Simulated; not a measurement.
# What a change does: single-point calculation on Cr

System: Cr (Im-3m, 1 atom in the cell).
Method of run 1: DFT PBE, scalar-relativistic, plane waves, PAW, no spin polarisation.

The structure derives from an entry of the Crystallography Open Database. Text and figures count atoms from 1; the logs count them from 0 in places.

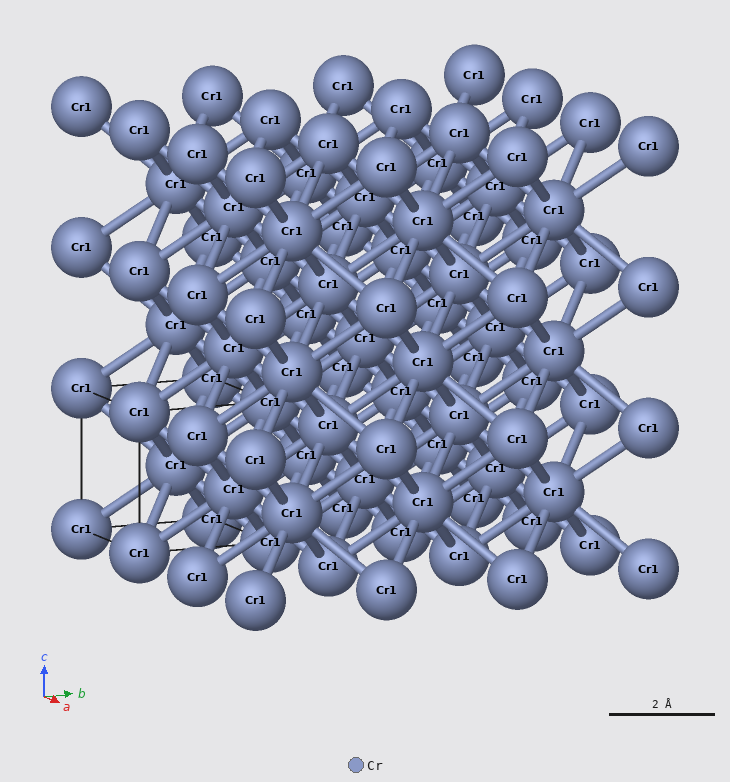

The input geometry (ball-and-stick view of the cell 2 times as large as that of the calculation, set on its symmetry axes, repeated 3 × 3 × 3, seen slightly off an axis; atoms are numbered from 1 in the order of the input). Near neighbours in the crystal (not all of them lie inside the picture): Cr has 8 Cr at 2.37 Å.

**Input, run 1**
```yaml
crystal:
  lattice:
    - [-1.3698525, 1.3698525, 1.3698525]
    - [1.3698525, -1.3698525, 1.3698525]
    - [1.3698525, 1.3698525, -1.3698525]
  atoms:
    - { symbol: Cr, position: [0.0, 0.0, 0.0] }
basis:
  ecutwfc: 420
kpoints:
  mp_grid: { grid: [24, 24, 24] }
hamiltonian:
  xc: pbe
scf:
  occupations: { method: gaussian, width: 0.15 }
output:
  forces: true
  stress: true
  eigenvalues: true
```

Launched with:
```bash
dft run input.yaml --threads 1 --pin off --max-ram 1228MiB --backend cpu --events-out ev --progress --plain --runs-dir out
```

Hardware: 1 thread of an x86-64 CPU, shared host.

**Output, shortened to warnings, some set-up lines, iterations and results (run 1)**
```
Basis set: ecut = 420 eV, 201 PW (Γ), exchange–correlation on 32×32×32 points (8 copies of the dense FFT grid, shifted against one another)
Symmetry: 48 space group operations
k-points: 413 of 13824
Initial density: superposition of atomic densities (neutral atoms: chi_scale 0, normalization atom), corrected by the library's trained network
[...]
SCF iter   1: F=—  HF=-3377.602752 eV  |F-HF|=—  |Δ(HF+E_count)|=         —  Δρ=5.09e-3  dr2=5.22e-4  ethr=1.77e-3  ⟨swp⟩=4.0  Hψ=22404  notcnv=0
SCF iter   2: F=—  HF=-3377.603052 eV  |F-HF|=—  |Δ(HF+E_count)|=   2.99e-4  Δρ=2.59e-3  dr2=1.38e-4  ethr=3.73e-6  ⟨swp⟩=1.0  Hψ=7922  notcnv=0
SCF iter   3: F=—  HF=-3377.603220 eV  |F-HF|=—  |Δ(HF+E_count)|=   1.68e-4  Δρ=1.55e-3  dr2=1.55e-4  ethr=9.84e-7  ⟨swp⟩=2.0  Hψ=7370  notcnv=0
SCF iter   4: F=—  HF=-3377.603173 eV  |F-HF|=—  |Δ(HF+E_count)|=   4.65e-5  Δρ=5.78e-5  dr2=1.61e-7  ethr=9.84e-7  ⟨swp⟩=3.0  Hψ=7585  notcnv=0
SCF iter   5: F=—  HF=-3377.603181 eV  |F-HF|=—  |Δ(HF+E_count)|=   7.49e-6  Δρ=9.93e-6  dr2=3.58e-9  ethr=1.15e-9  ⟨swp⟩=2.6  Hψ=7113  notcnv=0
SCF iter   6: F=-3377.603181 eV  HF=-3377.603181 eV  |F-HF|=1.82e-12  |Δ(HF+E_count)|=   1.15e-9  Δρ=3.20e-7  dr2=4.64e-12  ethr=2.56e-11  ⟨swp⟩=1.3  Hψ=14047  notcnv=0
SCF 1 converged in 6 iterations: F = -3377.603181 eV  dr2 = 4.64e-12
SCF converged after 6 iterations
Free energy (F): -3377.603181 eV
Harris-Foulkes:  -3377.603181 eV  (|F-HF|=1.82e-12)
Internal energy: -3377.596418 eV  (E = F + TS)
E sigma→0 (E₀):  -3377.599799 eV
Entropy (-TS):   -0.006763 eV (-6.763 meV/atom)
Fermi energy:    22.263058 eV
--- Per-component energies (eV) ---
  E_band       = -107.327433
  E_kinetic    = 347.297578
  E_local      = -1072.724447  (includes V_loc(G=0)·N_el)
  E_nonlocal   = 79.604034
  E_hartree    = 480.027287
  E_xc         = -141.519861
  E_vxc        = -180.702524  (∫ρ·V_xc dr)
  E_paw        = -1195.787724  (= ΣΔE_a)
  E_vpaw       = -240.856996  (= ΣTr[D̂ρ^β])
  E_aug_tail   = 0.000432  (compensation charges beyond the density's cutoff)
  E_ewald      = -1874.493716
  E_smearing   = -0.006763  (= −TS)
  E_closure    = -0.000000  (closes the sum)
  Σ components = -3377.603181   (vs F -3377.603181, Δ=0.00e0)
--- Forces (eV/Å), atoms counted from 1 ---
  atom   1  Cr    -0.00000000     0.00000000    -0.00000000
  max |Σ_I F_I| component: 6.16e-32 eV/Å
--- Stress (GPa, compression-positive) ---
       38.358039       0.000000       0.000000
        0.000000      38.358039       0.000000
       -0.000000      -0.000000      38.358039
  P = ⅓ Tr σ = 38.3580 GPa (383.580 kbar)
```

For run 2 the input was changed thus:
```diff
-    - [-1.3698525, 1.3698525, 1.3698525]
-    - [1.3698525, -1.3698525, 1.3698525]
-    - [1.3698525, 1.3698525, -1.3698525]
+    - [-1.3698525, 1.3698525, 1.5140475]
+    - [1.3698525, -1.3698525, 1.5140475]
+    - [1.3698525, 1.3698525, -1.5140475]
```

Predict how the results change.

With the same functional and potentials, run 2 lies 55.0 meV per atom lower. The pressure goes from 38.36 to 5.95 GPa. The volume per atom goes from 10.28 to 11.36 Å³. The number of SCF iterations is the same. The irreducible k-points go from 413 to 1063. The plane waves at Γ go from 201 to 217.

**Output, shortened to warnings, some set-up lines, iterations and results (run 2)**
```
Basis set: ecut = 420 eV, 217 PW (Γ), exchange–correlation on 36×36×36 points (8 copies of the dense FFT grid, shifted against one another)
Symmetry: 16 space group operations
k-points: 1063 of 13824
Initial density: superposition of atomic densities (neutral atoms: chi_scale 0, normalization atom), corrected by the library's trained network
[...]
SCF iter   1: F=—  HF=-3377.658575 eV  |F-HF|=—  |Δ(HF+E_count)|=         —  Δρ=6.08e-3  dr2=1.35e-3  ethr=1.77e-3  ⟨swp⟩=3.9  Hψ=57272  notcnv=0
SCF iter   2: F=—  HF=-3377.658106 eV  |F-HF|=—  |Δ(HF+E_count)|=   4.69e-4  Δρ=2.18e-3  dr2=1.02e-4  ethr=9.64e-6  ⟨swp⟩=1.0  Hψ=20197  notcnv=0
SCF iter   3: F=—  HF=-3377.658199 eV  |F-HF|=—  |Δ(HF+E_count)|=   9.29e-5  Δρ=7.51e-4  dr2=1.66e-5  ethr=7.26e-7  ⟨swp⟩=2.5  Hψ=17263  notcnv=0
SCF iter   4: F=—  HF=-3377.658209 eV  |F-HF|=—  |Δ(HF+E_count)|=   9.79e-6  Δρ=5.09e-4  dr2=1.97e-5  ethr=1.19e-7  ⟨swp⟩=2.0  Hψ=18818  notcnv=0
SCF iter   5: F=-3377.658203 eV  HF=-3377.658203 eV  |F-HF|=8.21e-10  |Δ(HF+E_count)|=   5.70e-6  Δρ=1.23e-5  dr2=9.49e-9  ethr=1.19e-7  ⟨swp⟩=3.0  Hψ=19542  notcnv=0
SCF iter   6: F=-3377.658203 eV  HF=-3377.658203 eV  |F-HF|=1.45e-10  |Δ(HF+E_count)|=   1.23e-9  Δρ=2.54e-6  dr2=2.56e-10  ethr=6.78e-11  ⟨swp⟩=2.0  Hψ=35239  notcnv=0
SCF 1 converged in 6 iterations: F = -3377.658203 eV  dr2 = 2.56e-10
SCF converged after 6 iterations
Free energy (F): -3377.658203 eV
Harris-Foulkes:  -3377.658203 eV  (|F-HF|=1.45e-10)
Internal energy: -3377.649345 eV  (E = F + TS)
E sigma→0 (E₀):  -3377.653774 eV
Entropy (-TS):   -0.008858 eV (-8.858 meV/atom)
Fermi energy:    19.830840 eV
--- Per-component energies (eV) ---
  E_band       = -139.208829
  E_kinetic    = 344.034591
  E_local      = -1161.034014  (includes V_loc(G=0)·N_el)
  E_nonlocal   = 78.624974
  E_hartree    = 508.871625
  E_xc         = -140.447102
  E_vxc        = -179.229290  (∫ρ·V_xc dr)
  E_paw        = -1194.887789  (= ΣΔE_a)
  E_vpaw       = -239.348762  (= ΣTr[D̂ρ^β])
  E_aug_tail   = 0.000420  (compensation charges beyond the density's cutoff)
  E_ewald      = -1812.812049
  E_smearing   = -0.008858  (= −TS)
  E_closure    = 0.000000  (closes the sum)
  Σ components = -3377.658203   (vs F -3377.658203, Δ=0.00e0)
--- Forces (eV/Å), atoms counted from 1 ---
  atom   1  Cr     0.00000000     0.00000000    -0.00000000
  max |Σ_I F_I| component: 1.23e-31 eV/Å
--- Stress (GPa, compression-positive) ---
       16.432952      -0.000000       0.000000
       -0.000000      16.432952       0.000000
        0.000000       0.000000     -15.018307
  P = ⅓ Tr σ = 5.9492 GPa (59.492 kbar)
```

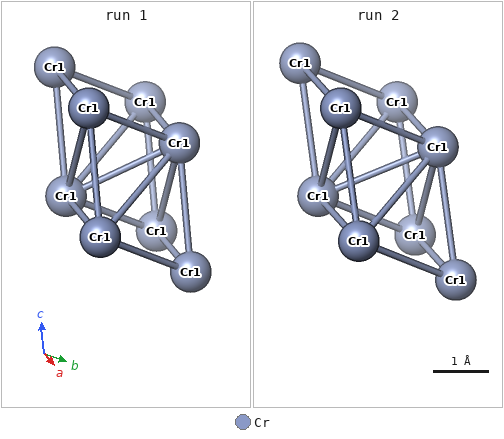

The two input geometries at one scale (ball-and-stick view of the cell of the calculation, seen slightly off an axis). The atoms keep their places relative to the cell (all moves are under 0.005 Å). The volume changes by +10.5 %, with a = b = c 2.373 → 2.459 Å (+3.6 %), α 109.5° → 112.3°, β 109.5° → 112.3°, γ 109.5° → 104.0°. Among the contacts that change: Cr1–Cr1 2.373 → 2.459 Å.

**The two runs side by side**

```csv
quantity,run 1,run 2
outcome,converged,converged
free energy per atom (eV),−3377.6032,−3377.6582
"energy per atom, smearing taken to zero (eV)",−3377.5998,−3377.6538
gap on the mesh (eV),0.00,0.00
pressure (GPa),38.36,5.95
volume per atom (Å³),10.28,11.36
largest force (eV/Å),0.000,0.000
SCF iterations,6,6
irreducible k-points,413,1063
plane waves at Γ,201,217
wall time (shared host),3.1 s,10 s
```

For both runs: The run has no spin polarisation, so a magnetic state may lie lower. For run 1: The cell is under a pressure of 38 GPa at this level, so it is not at its equilibrium volume.
